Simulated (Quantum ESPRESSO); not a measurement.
# CrCl3: parallel and opposed starts, part 2 of 2

Does CrCl3 prefer parallel or opposed moments?

Quantum ESPRESSO 7.5; PBEsol with U = 3.5 eV on Cr d (ortho-atomic projectors); plane waves with GBRV 1.5 PBEsol potentials, no spin-orbit coupling.

So far, absolute magnetization (μB): step 2 (run 1 (ferro ++)) 7.10.

### 3. Run 2, typed as antiferro +−

Input file pw.in:

```
&CONTROL
  calculation = 'scf'
  prefix = 'pwscf'
  outdir = './tmp'
  pseudo_dir = './pseudo'
  disk_io = 'nowf'
/
&SYSTEM
  ibrav = 0
  celldm(1) = 8
  nat = 8
  ntyp = 3
  ecutwfc = 40
  ecutrho = 280
  nbnd = 47
  occupations = 'smearing'
  smearing = 'fd'
  degauss = 0.00367493
  nspin = 2
  starting_magnetization(1) = 0.2143
  starting_magnetization(2) = -0.2143
  starting_magnetization(3) = 0
/
&ELECTRONS
  conv_thr = 1.6d-08
  electron_maxstep = 150
  mixing_beta = 0.3
/
ATOMIC_SPECIES
Cr1    51.9961 cr_pbesol_v1.5.uspp.F.UPF
Cr2    51.9961 cr_pbesol_v1.5.uspp.F.UPF
Cl     35.4500 cl_pbesol_v1.4.uspp.F.UPF
CELL_PARAMETERS alat
   0.7081878643461    0.4088724541223    1.4082561263661
  -0.7081878643461    0.4088724541223    1.4082561263661
   0.0000000000000   -0.8177449082446    1.4082561263661
ATOMIC_POSITIONS crystal
Cr1     0.3334694100    0.3334694100    0.3334694100
Cr2     0.6665305900    0.6665305900    0.6665305900
Cl      0.7189922000    0.0743753200    0.4306540800
Cl      0.9256246800    0.5693459200    0.2810078000
Cl      0.0743753200    0.4306540800    0.7189922000
Cl      0.5693459200    0.2810078000    0.9256246800
Cl      0.2810078000    0.9256246800    0.5693459200
Cl      0.4306540800    0.7189922000    0.0743753200
K_POINTS automatic
4 4 4 0 0 0
HUBBARD {ortho-atomic}
U Cr1-3d 3.5000
U Cr2-3d 3.5000
```

Run with:

```
$ OMP_NUM_THREADS=1 mpirun -n 4 pw.x -nk 4 -in pw.in > pw.out
```

The log of the run:

```text
[banner, memory and clock lines left out]
Program PWSCF v.7.5 starts

     Message from routine setup:
     using ibrav=0 with symmetry is DISCOURAGED, use correct ibrav instead

     bravais-lattice index     =            0
     lattice parameter (alat)  =       8.0000  a.u.
     unit-cell volume          =    1252.6773 (a.u.)^3
     number of atoms/cell      =            8
     number of atomic types    =            3
     number of electrons       =        70.00
     number of Kohn-Sham states=           47
     kinetic-energy cutoff     =      40.0000  Ry
     charge density cutoff     =     280.0000  Ry
     scf convergence threshold =      1.6E-08
     mixing beta               =       0.3000
     number of iterations used =            8  plain     mixing
     Exchange-correlation= SLA  PW   PSX  PSC
                           (   1   4  10   8   0   0   0)
     Hubbard projectors: ortho-atomic
     Hubbard parameters of DFT+U (Dudarev formulation) in eV:
     U(Cr1-3d) =  3.5000
     U(Cr2-3d) =  3.5000

     Internal variables: lda_plus_u =T, lda_plus_u_kind = 0

     Internal variables: orbital_resolved =F, hub_pot_fix =F, apply_U = F

     celldm(1)=   8.000000  celldm(2)=   0.000000  celldm(3)=   0.000000
     celldm(4)=   0.000000  celldm(5)=   0.000000  celldm(6)=   0.000000

     crystal axes: (cart. coord. in units of alat)
               a(1) = (   0.708188   0.408872   1.408256 )
               a(2) = (  -0.708188   0.408872   1.408256 )
               a(3) = (   0.000000  -0.817745   1.408256 )

     reciprocal axes: (cart. coord. in units 2 pi/alat)
               b(1) = (  0.706027  0.407625  0.236699 )
               b(2) = ( -0.706027  0.407625  0.236699 )
               b(3) = ( -0.000000 -0.815250  0.236699 )

     PseudoPot. # 1 for Cr read from file:
     cr_pbesol_v1.5.uspp.F.UPF
     Pseudo is Ultrasoft + core correction, Zval = 14.0

     PseudoPot. # 2 for Cr read from file:
     cr_pbesol_v1.5.uspp.F.UPF
     Pseudo is Ultrasoft + core correction, Zval = 14.0

     PseudoPot. # 3 for Cl read from file:
     cl_pbesol_v1.4.uspp.F.UPF
     Pseudo is Ultrasoft + core correction, Zval =  7.0

     atomic species   valence    mass     pseudopotential
     Cr1              14.00    51.99610     Cr( 1.00)
     Cr2              14.00    51.99610     Cr( 1.00)
     Cl                7.00    35.45000     Cl( 1.00)

     Starting magnetic structure
     atomic species   magnetization
     Cr1             0.214
     Cr2            -0.214
     Cl              0.000

      3 Sym. Ops. (no inversion) found

   Cartesian axes

     site n.     atom                  positions (alat units)
         1        Cr1    tau(   1) = (  -0.0000000   0.0000000   1.4088310  )
         2        Cr2    tau(   2) = (  -0.0000000   0.0000000   2.8159374  )
         3        Cl     tau(   3) = (   0.4565099  -0.0277791   1.7237359  )
         4        Cl     tau(   4) = (   0.2523123   0.3814596   2.5010325  )
         5        Cl     tau(   5) = (  -0.2523123  -0.3814596   1.7237359  )
         6        Cl     tau(   6) = (   0.2041976  -0.4092387   2.5010325  )
         7        Cl     tau(   7) = (  -0.4565099   0.0277791   2.5010325  )
         8        Cl     tau(   8) = (  -0.2041976   0.4092387   1.7237359  )

     number of k points=    14  Fermi-Dirac smearing, width (Ry)=  0.0037
                       cart. coord. in units 2pi/alat
        k(    1) = (   0.0000000   0.0000000   0.0000000), wk =   0.0156250
        k(    2) = (  -0.0000000  -0.2038125   0.0591748), wk =   0.0937500
        k(    3) = (   0.0000000   0.4076251  -0.1183497), wk =   0.0468750
        k(    4) = (  -0.1765068  -0.1019063   0.1183497), wk =   0.0937500
        k(    5) = (  -0.1765068   0.5095313  -0.0591748), wk =   0.0937500
        [... 9 further k-points ...]

     Dense  grid:    99037 G-vectors     FFT dimensions: (  72,  72,  72)

     Smooth grid:    42879 G-vectors     FFT dimensions: (  54,  54,  54)

     Check: negative core charge=   -0.000003
     Generating pointlists ...
     new r_m :   0.2291 (alat units)  1.8324 (a.u.) for type    1
     new r_m :   0.2291 (alat units)  1.8324 (a.u.) for type    2
     new r_m :   0.2291 (alat units)  1.8324 (a.u.) for type    3

     Initial potential from superposition of free atoms

     starting charge      67.9999, renormalised to      70.0000

     negative rho (up, down):  4.799E-02 4.799E-02

     STARTING HUBBARD OCCUPATIONS:

     =================== HUBBARD OCCUPATIONS ===================
     ------------------------ ATOM    1 ------------------------
     Tr[ns(  1)] (up, down, total) =   3.40000  0.00000  3.40000
     Atomic magnetic moment for atom   1 =   3.40000
     [... lines left out ...]
     ------------------------ ATOM    2 ------------------------
     Tr[ns(  2)] (up, down, total) =   0.00000  3.40000  3.40000
     Atomic magnetic moment for atom   2 =  -3.40000
     [... lines left out ...]
     Number of occupied Hubbard levels =    6.8000

     Atomic wfc used for Hubbard projectors are orthogonalized

     Starting wfcs are   44 randomized atomic wfcs +    3 random wfcs

     Self-consistent Calculation

     iteration #  1     ecut=    40.00 Ry     beta= 0.30
     Davidson diagonalization with overlap
     ethr =  1.00E-02,  avg # of iterations =  5.1

     =================== HUBBARD OCCUPATIONS ===================
     ------------------------ ATOM    1 ------------------------
     Tr[ns(  1)] (up, down, total) =   3.70270  0.43365  4.13634
     Atomic magnetic moment for atom   1 =   3.26905
     [... lines left out ...]
     ------------------------ ATOM    2 ------------------------
     Tr[ns(  2)] (up, down, total) =   0.43363  3.70281  4.13644
     Atomic magnetic moment for atom   2 =  -3.26918
     [... lines left out ...]
     Number of occupied Hubbard levels =    8.2728

     Threshold (ethr) on eigenvalues was too large:
     Diagonalizing with lowered threshold

     Davidson diagonalization with overlap
     ethr =  4.77E-04,  avg # of iterations =  2.0

     negative rho (up, down):  4.712E-02 4.712E-02

     total energy              =    -550.32896951 Ry
     estimated scf accuracy    <       0.39979627 Ry

     total magnetization       =     0.00 Bohr mag/cell
     absolute magnetization    =     7.04 Bohr mag/cell

     iteration #  2     ecut=    40.00 Ry     beta= 0.30
     Davidson diagonalization with overlap
     ethr =  5.71E-04,  avg # of iterations =  2.1

     negative rho (up, down):  4.672E-02 4.672E-02

     total energy              =    -550.36360178 Ry
     estimated scf accuracy    <       0.08924016 Ry

     total magnetization       =     0.00 Bohr mag/cell
     absolute magnetization    =     6.88 Bohr mag/cell

     [... further iterations left out ...]

     iteration # 13     ecut=    40.00 Ry     beta= 0.30
     Davidson diagonalization with overlap
     ethr =  1.88E-10,  avg # of iterations =  2.0

     negative rho (up, down):  4.860E-02 4.860E-02

     total energy              =    -550.39164882 Ry
     estimated scf accuracy    <       0.00000002 Ry

     total magnetization       =    -0.00 Bohr mag/cell
     absolute magnetization    =     6.95 Bohr mag/cell

     iteration # 14     ecut=    40.00 Ry     beta= 0.30
     Davidson diagonalization with overlap
     ethr =  3.20E-11,  avg # of iterations =  2.0

     negative rho (up, down):  4.860E-02 4.860E-02

     Magnetic moment per site  (integrated on atomic sphere of radius R)
     atom   1 (R=0.229)  charge= 11.6910  magn=  2.8094
     atom   2 (R=0.229)  charge= 11.6910  magn= -2.8094
     atom   3 (R=0.229)  charge=  5.1008  magn=  0.0001
     atom   4 (R=0.229)  charge=  5.1008  magn= -0.0001
     atom   5 (R=0.229)  charge=  5.1008  magn=  0.0001
     atom   6 (R=0.229)  charge=  5.1008  magn= -0.0001
     atom   7 (R=0.229)  charge=  5.1008  magn= -0.0001
     atom   8 (R=0.229)  charge=  5.1008  magn=  0.0001

     End of self-consistent calculation

     =================== HUBBARD OCCUPATIONS ===================
     ------------------------ ATOM    1 ------------------------
     Tr[ns(  1)] (up, down, total) =   3.71803  0.54121  4.25923
     Atomic magnetic moment for atom   1 =   3.17682
     [... lines left out ...]
     ------------------------ ATOM    2 ------------------------
     Tr[ns(  2)] (up, down, total) =   0.54121  3.71803  4.25924
     Atomic magnetic moment for atom   2 =  -3.17682
     [... lines left out ...]
     Number of occupied Hubbard levels =    8.5185

     [... lines left out ...]
     the Fermi energy is     4.1400 ev

!    total energy              =    -550.39164896 Ry
     estimated scf accuracy    <          7.6E-09 Ry
     smearing contrib. (-TS)   =      -0.00000000 Ry
     internal energy E=F+TS    =    -550.39164896 Ry

     The total energy is F=E-TS. E is the sum of the following terms:
     one-electron contribution =    -380.42024767 Ry
     hartree contribution      =     209.96089826 Ry
     xc contribution           =    -100.62054900 Ry
     ewald contribution        =    -279.55707599 Ry
     Hubbard energy            =       0.24532544 Ry

     total magnetization       =     0.00 Bohr mag/cell
     absolute magnetization    =     6.95 Bohr mag/cell

     convergence has been achieved in  14 iterations
```

Elapsed: 84 s, on 4 MPI ranks of Intel Xeon Platinum 8488C (Sapphire Rapids), shared host; peak memory 0.98 GiB; 5.6 min of CPU time.

Spin moment in the atom's sphere by atom:

| atom | spin moment in the atom's sphere (μB) |
| --- | --- |
| Cr1 | 2.81 |
| Cr2 | -2.81 |
| Cl3 | 0.00 |
| Cl4 | 0.00 |
| Cl5 | 0.00 |
| Cl6 | 0.00 |
| Cl7 | 0.00 |
| Cl8 | 0.00 |

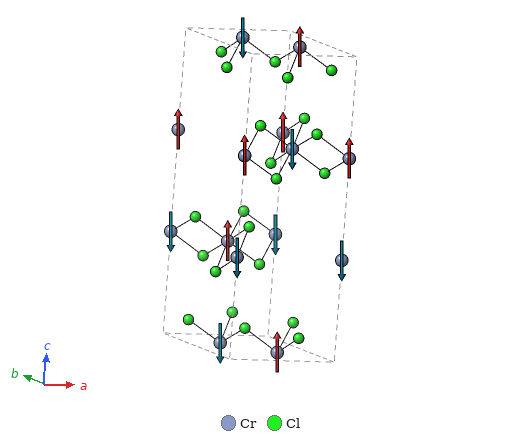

Spin moment in the atom's sphere as arrows, the longest 2.81 μB. Up and down stand for the sign. Arrows give size and sign along the axis of quantisation, drawn up and down the page. The two directions have two colours. Bonds to atoms that aren't drawn are left out. Some periodic images of atoms are drawn too.

Numbers from this step:

| Quantity | Value |
| --- | --- |
| smearing term TS | 2.04e-11 eV |
| magnetization | 0 μB |
| absolute magnetization | 6.948 μB |
| final state | antiferromagnetic |

### 4. Ranking

An order is kept where moments of 0.15 μB or more survive with the typed signs; meshes match where a doubled cell samples the same k points as the first cell.

Orders:

| start | final state | typed order kept | energy over the lowest (meV a seeded atom) | largest site moment (μB) | net moment (μB a cell of the first run) | mesh matched | CPU time (s) |
| --- | --- | --- | --- | --- | --- | --- | --- |
| ferro ++ | ferromagnetic | yes | 0 | 2.84 | 6 | yes | 342 |
| antiferro +- | antiferromagnetic | yes | 20.73 | 2.809 | 0 | yes | 333.7 |

### 5. Occupations of the corrected shells in the lowest state

Occupations of the Hubbard shells:

| block | type | shell | spin | electrons | occupation numbers |
| --- | --- | --- | --- | --- | --- |
| 1 | Cr | 3d | up | 3.733 | 0.383 0.383 0.989 0.989 0.989 |
| 1 | Cr | 3d | down | 0.5274 | 0.044 0.048 0.048 0.194 0.194 |
| 2 | Cr | 3d | up | 3.733 | 0.383 0.383 0.989 0.989 0.989 |
| 2 | Cr | 3d | down | 0.5274 | 0.044 0.048 0.048 0.194 0.194 |

### 6. What came out

```
lowest state found      : ferromagnetic (from ferro ++)
largest site moment     : 2.84 μB
next state with moments : antiferromagnetic, 20.7 meV a seeded atom higher
```

This is the lowest of 2 collinear or spinless starts, no proof of the ground state.

[Logs and program files are shortened in this print: banners, set-up blocks, solver, clock and traceback lines can be left out without a mark of their own.]

[Logs are printed without paths, hosts, clocks, repeated set-up lines and the standing remarks that a program may print on its own settings, such as how far it seeks lower states.]

[Hosts, paths, dates, database ids (printed as entryN), source tags and the programs' standing remarks are cut or masked in the printed files.]

[Where a cell is said to come from a database of computed structures, the database is the Materials Project.]
